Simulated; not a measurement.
# Field-gradient calculation, with input and output: NaI

The run: field-gradient calculation of NaI (I4/mmm, 2 atoms in the cell). Method and program: DFT, LDA, PAW with the program's default frozen-core files, scalar-relativistic, no spin polarisation.

The structure derives from an entry of the Crystallography Open Database. It belongs to a series of runs on one base structure; here: zz strain of +1 %, PAW files.

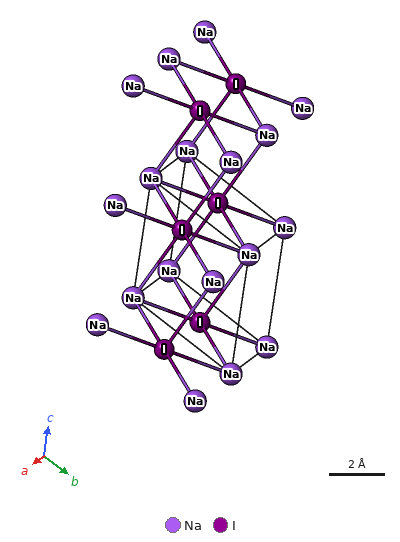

Fig. 1: The structure (ball-and-stick view of the reduced cell, repeated 2 × 1 × 2, seen slightly off an axis).

## Key numbers

| quantity | value |
| --- | --- |
| outcome | converged |
| space group (tolerance 0.01 Å) | I4/mmm (139) |
| electrons treated | 26 |
| free energy | −8824.9671 eV |
| Fermi energy | 4.355 eV |
| gap on the k-point mesh | 3.30 eV |
| pressure | −1.76 GPa |
| field gradient V_zz (10²¹ V/m²) | Na 0.0549, I −0.14 |
| largest force (length of the vector) | under 0.001 eV/Å |
| hardware | 1 thread of Arm Neoverse V2, 24 GiB of memory available, shared host |
| wall time | 5.8 s |
| peak memory | 0.39 GiB |

The program warns: the field gradients leave out spin–orbit coupling.

## Input
```yaml
crystal:
  lattice:
    - [0.0, 3.2364, 3.268764]
    - [3.2364, 0.0, 3.268764]
    - [3.2364, 3.2364, 0.0]
  atoms:
    - { symbol: Na, position: [0.0, 0.0, 0.0] }
    - { symbol: I, position: [0.5, 0.5, 0.5] }
kpoints:
  mp_grid: { grid: [8, 8, 8] }
scf:
  occupations: { method: fermi_dirac, width: 0.02 }
hamiltonian:
  xc: lda
  pseudopotentials: { kind: paw }
output:
  forces: true
  stress: true
  eigenvalues: true
  efg: { contact_densities: true }
  write_density: true
  write_potential: true
  elf: true
  volumetric_format: npy
```

Launch command:
```bash
dft run input.yaml --threads 1 --pin off --max-ram 3072MiB --backend cpu --events-out ev --progress --plain --runs-dir out
```

## What the program printed
```
I: output.efg is read without spin–orbit coupling, which moves field gradients at and beside such atoms by some per cent and up to a factor of two; PAW files take it under magnetization.noncollinear and magnetization.spin_orbit
Engine: dft, aarch64-unknown-linux-gnu
Pseudopotentials: kind: paw
Pseudopotential: Na, paw, valence charge 9, recommended cutoff 420 eV (normal), Na.paw
Pseudopotential: I, paw, valence charge 17, recommended cutoff 420 eV (normal), I.paw
Functional definition: SPW92
  exchange = slater_x
  correlation = pw_c
Crystal: 2 atoms, lattice volume = 68.476 Å³
Basis set: ecut = 420 eV, 1363 PW (Γ)
Bands: 17, of which v1, the nominal top of the filled ones, is band 13 counted from 1 (12 counted from 0)
Symmetry: 16 space group operations
Space group: I4/mmm (ITA 139), of the structure as read, at distance tolerance 4.1e-5 Å
k-points: 59 of 512
Non-local potential: Na, projectors of the file, l = 0: 3, l = 1: 2, l = 2: 1
Non-local potential: I, projectors of the file, l = 0: 2, l = 1: 2, l = 2: 2, l = 3: 2
PAW form: soft (Blöchl's): semilocal exchange-correlation on the pseudo side does not see the compensation charge
PAW frozen core: Na, regenerated for the run's functional, and the local potential with it (the file was generated under x = pbe(κ = 0.804, μ = 0.2195149727645171), c = pbe(β = 0.06672455060314922))
PAW frozen core: I, regenerated for the run's functional, and the local potential with it (the file was generated under x = pbe(κ = 0.804, μ = 0.2195149727645171), c = pbe(β = 0.06672455060314922))
PAW one-centre angular grid: Na, 110 points (default); XC on 64 Gauss nodes
PAW one-centre angular grid: I, 590 points (default); XC on 64 Gauss nodes
Initial density: superposition of atomic densities (neutral atoms: chi_scale 0, normalization atom), corrected by the library's trained network
Initial wavefunctions: pseudopotential atomic-orbital guess
Functional: x = slater, c = lda
SCF iter   1: F=—  HF=-8824.972366 eV  |F-HF|=—  |Δ(HF+E_count)|=         —  Δρ=5.22e-3  dr2=7.45e-3  ethr=1.77e-3  ⟨swp⟩=6.3  Hψ=5487  notcnv=0
preconditioner: auto → none  [insulator: Δε(μ)=3.289 eV  Ē_g=10.409 eV  σ=0.020 eV  W_gap=1.00  n_scr=14 (ndim 8)  ℏωp=12.7 eV  f_vac=0.071  D(μ)=0.00/eV (n_scr^D=0)  ε∞_Penn≈2.5]
SCF iter   2: F=—  HF=-8824.967519 eV  |F-HF|=—  |Δ(HF+E_count)|=   4.85e-3  Δρ=1.90e-3  dr2=1.76e-3  ethr=2.87e-5  ⟨swp⟩=2.0  Hψ=2478  notcnv=0
SCF iter   3: F=—  HF=-8824.967210 eV  |F-HF|=—  |Δ(HF+E_count)|=   3.09e-4  Δρ=6.91e-4  dr2=2.75e-4  ethr=6.76e-6  ⟨swp⟩=2.0  Hψ=1934  notcnv=0
SCF iter   4: F=—  HF=-8824.967122 eV  |F-HF|=—  |Δ(HF+E_count)|=   8.80e-5  Δρ=2.13e-4  dr2=1.51e-5  ethr=1.06e-6  ⟨swp⟩=2.2  Hψ=1321  notcnv=0
SCF iter   5: F=—  HF=-8824.967126 eV  |F-HF|=—  |Δ(HF+E_count)|=   3.73e-6  Δρ=1.50e-5  dr2=2.47e-7  ethr=5.80e-8  ⟨swp⟩=1.9  Hψ=1474  notcnv=0
SCF iter   6: F=-8824.967126 eV  HF=-8824.967126 eV  |F-HF|=8.09e-10  |Δ(HF+E_count)|=   9.49e-8  Δρ=1.38e-6  dr2=7.91e-10  ethr=3.85e-10  ⟨swp⟩=10.1  Hψ=7177  notcnv=0
SCF 1 converged in 6 iterations: F = -8824.967126 eV  dr2 = 7.91e-10
  greatest PAW one-centre occupation: 1.000 electrons in one spin orbital (limit 2), on the I atom at site 1 (counted from 0), in its partial waves of l = 2
SCF converged after 6 iterations
Free energy (F): -8824.967126 eV
Harris-Foulkes:  -8824.967126 eV  (|F-HF|=8.09e-10)
Internal energy: -8824.967126 eV  (E = F + TS)
E sigma→0 (E₀):  -8824.967126 eV
Fermi energy:    4.354941 eV
--- Per-component energies (eV) ---
  E_band       = -622.091758
  E_kinetic    = 310.372501
  E_local      = -3368.919445  (includes V_loc(G=0)·N_el)
  E_nonlocal   = 31.328200
  E_hartree    = 1522.375101
  E_xc         = -165.393110
  E_vxc        = -178.255658  (∫ρ·V_xc dr)
  E_paw        = -4905.343850  (= ΣΔE_a)
  E_vpaw       = -461.368300  (= ΣTr[D̂ρ^β])
  E_aug_tail   = 0.000037  (compensation charges beyond the density's cutoff)
  E_ewald      = -2250.308665
  E_core_change = 0.922105  (= ΣΔE_core)
  E_smearing   = -0.000000  (= −TS)
  E_closure    = 0.000000  (closes the sum)
  Σ components = -8824.967126   (vs F -8824.967126, Δ=0.00e0)
--- Forces (eV/Å), atoms counted from 1 ---
  atom   1  Na    -0.00000000     0.00000000     0.00000000
  atom   2  I      0.00000000     0.00000000     0.00000000
  max |Σ_I F_I| component: 4.42e-29 eV/Å
--- Stress (GPa, compression-positive) ---
       -1.697910       0.000000       0.000000
        0.000000      -1.697910       0.000000
        0.000000       0.000000      -1.871290
  P = ⅓ Tr σ = -1.7557 GPa (-17.557 kbar)
--- PAW observables at the nuclei: V_zz in 10²¹ V/m², potentials from the cell's mean, atoms counted from 1 ---
  atom   1  Na V_zz =    +0.054911   η = 0.0000   by run symmetry: allowed
            electrostatic potential = -975.400683 V   contact ρ = 5836.510123 e/Å³
  atom   2  I  V_zz =    -0.135803   η = 0.0000   by run symmetry: allowed
            electrostatic potential = -8884.795483 V   contact ρ = 1597643.782111 e/Å³
--- Band table (eV; the first three rows and the last of 59) ---
  k-point 0: bands = ["-47.2318", "-40.3346", "-40.3334", "-40.3310", "-40.3302", "-40.3302", "-19.7328", "-19.7325", "-19.7325", "-8.4163", "2.6796", "2.6796", "2.6923", "5.9917", "10.4764", "10.5408", "10.5408"]
  k-point 1: bands = ["-47.2318", "-40.3346", "-40.3334", "-40.3309", "-40.3302", "-40.3302", "-19.7334", "-19.7327", "-19.7326", "-8.3748", "2.2052", "2.6374", "2.6419", "6.5286", "10.1205", "10.6412", "10.6914"]
  k-point 2: bands = ["-47.2318", "-40.3346", "-40.3334", "-40.3309", "-40.3302", "-40.3301", "-19.7353", "-19.7329", "-19.7327", "-8.2709", "1.3652", "2.5354", "2.5402", "7.3253", "9.9973", "10.4852", "10.5653"]
  k-point 58: bands = ["-47.2317", "-40.3345", "-40.3334", "-40.3310", "-40.3300", "-40.3300", "-19.7367", "-19.7342", "-19.7342", "-8.0461", "0.7647", "1.9510", "1.9510", "6.9573", "8.1136", "12.1827", "13.6736"]
```

## File rho_z.tsv
```
# z_ang	rho[e/angstrom^3]
# format = dft-planar-average/11
# lattice	0.000000000	3.236400000	3.268764000
# lattice	3.236400000	0.000000000	3.268764000
# lattice	3.236400000	3.236400000	0.000000000
# sites	2
# site	11	0.000000000	0.000000000	0.000000000
# site	53	3.236400000	3.236400000	3.268764000
0.000000	6.419885e-1
0.143030	5.958506e-1
0.286060	4.745766e-1
0.429090	3.237111e-1
0.572120	1.966430e-1
0.715150	1.254512e-1
0.858180	1.056108e-1
1.001210	1.134191e-1
1.144240	1.342526e-1
1.287270	1.637071e-1
1.430300	2.048978e-1
1.573330	2.788627e-1
1.716360	4.060735e-1
1.859390	5.740879e-1
2.002420	7.413513e-1
2.145450	8.624740e-1
2.288480	9.063276e-1
2.431510	8.624740e-1
2.574540	7.413513e-1
2.717570	5.740879e-1
2.860600	4.060735e-1
3.003631	2.788627e-1
3.146661	2.048978e-1
3.289691	1.637071e-1
3.432721	1.342526e-1
3.575751	1.134191e-1
3.718781	1.056108e-1
3.861811	1.254512e-1
4.004841	1.966430e-1
4.147871	3.237111e-1
4.290901	4.745766e-1
4.433931	5.958506e-1
```

## File v_z.tsv
```
# z_ang	v_es[eV]	v_tot[eV]
# format = dft-planar-average/11
# xc	lda
# density_cutoff_ev	1680
# datasets	Na=:simpson_from_first_knot:soft:shift=-1998044	I=:simpson_from_first_knot:soft:shift=-2678021
# lattice	0.000000000	3.236400000	3.268764000
# lattice	3.236400000	0.000000000	3.268764000
# lattice	3.236400000	3.236400000	0.000000000
# sites	2
# site	11	0.000000000	0.000000000	0.000000000
# site	53	3.236400000	3.236400000	3.268764000
0.000000	2.274985e0	-4.894027e0
0.143030	2.486805e0	-4.677733e0
0.286060	3.072483e0	-4.078887e0
0.429090	3.886923e0	-3.245749e0
0.572120	4.715968e0	-2.403844e0
0.715150	5.340579e0	-1.793494e0
0.858180	5.623691e0	-1.577043e0
1.001210	5.521252e0	-1.817947e0
1.144240	5.093050e0	-2.461779e0
1.287270	4.508504e0	-3.328960e0
1.430300	3.972918e0	-4.192966e0
1.573330	3.634161e0	-4.876687e0
1.716360	3.539087e0	-5.297905e0
1.859390	3.650772e0	-5.459225e0
2.002420	3.872951e0	-5.433903e0
2.145450	4.080284e0	-5.340844e0
2.288480	4.163806e0	-5.294070e0
2.431510	4.080284e0	-5.340844e0
2.574540	3.872951e0	-5.433903e0
2.717570	3.650772e0	-5.459225e0
2.860600	3.539087e0	-5.297905e0
3.003631	3.634161e0	-4.876687e0
3.146661	3.972918e0	-4.192966e0
3.289691	4.508504e0	-3.328960e0
3.432721	5.093050e0	-2.461779e0
3.575751	5.521252e0	-1.817947e0
3.718781	5.623691e0	-1.577043e0
3.861811	5.340579e0	-1.793494e0
4.004841	4.715968e0	-2.403844e0
4.147871	3.886923e0	-3.245749e0
4.290901	3.072483e0	-4.078887e0
4.433931	2.486805e0	-4.677733e0
```

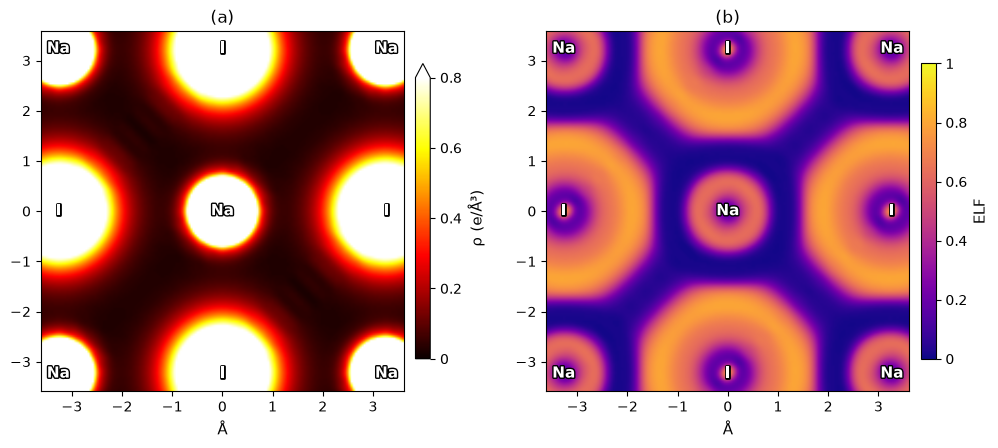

Fig. 2: (a) valence charge density (pseudo); (b) electron localisation function on the (11̄0) plane of the conventional cell. The section cuts through Na and I sites. Na–I (3.24 Å): the density is about 0.13 e/Å³ at the midpoint, with its minimum of 0.06 e/Å³ about 1.2 Å from Na; the ELF is about 0.65 at the midpoint, as expected for two separate closed shells. Away from the nuclei the density in this plane falls to 0.02 e/Å³ at its lowest. The strong features right at Na lie inside the PAW spheres (semicore, d or f shells) and say nothing about bonding. The fields are those of the smooth PAW valence density.

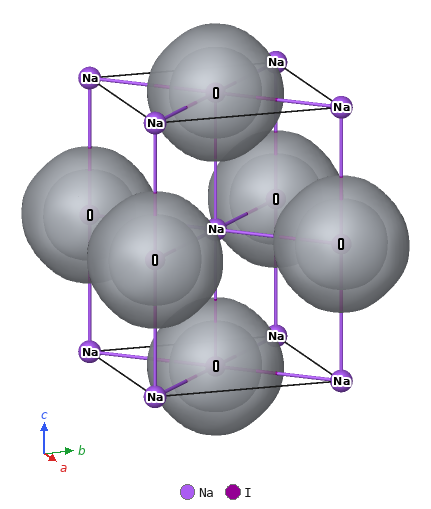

Fig. 3: Isosurface of the ELF at 0.7 (grey), seen slightly off an axis. Only the valence region is drawn (cores and ρ < 0.01 e/Å³ removed). Sticks mark near contacts. The outline is the cell set on symmetry axes. Values along the shortest contacts: Na–I (3.24 Å): the ELF is about 0.65 at the midpoint (two separate closed shells).

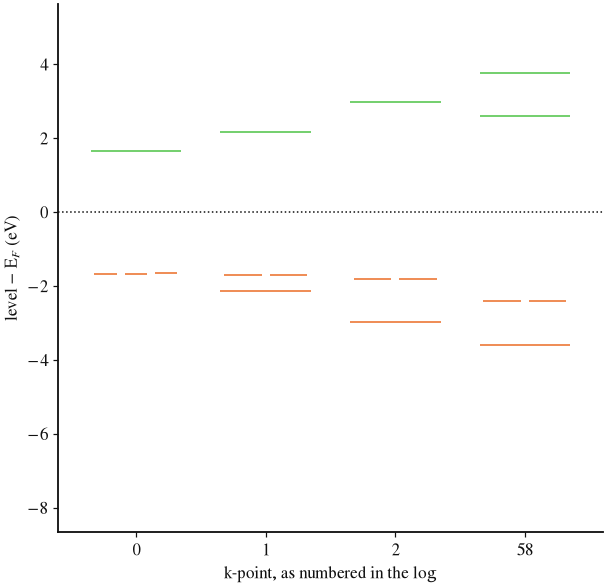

Fig. 4: Kohn–Sham levels near the Fermi level (dotted) at the few k-points that the log prints; levels within 0.02 eV of each other stand side by side. Among these points the highest filled and lowest empty levels are 3.30 eV apart, which is the gap on the mesh.
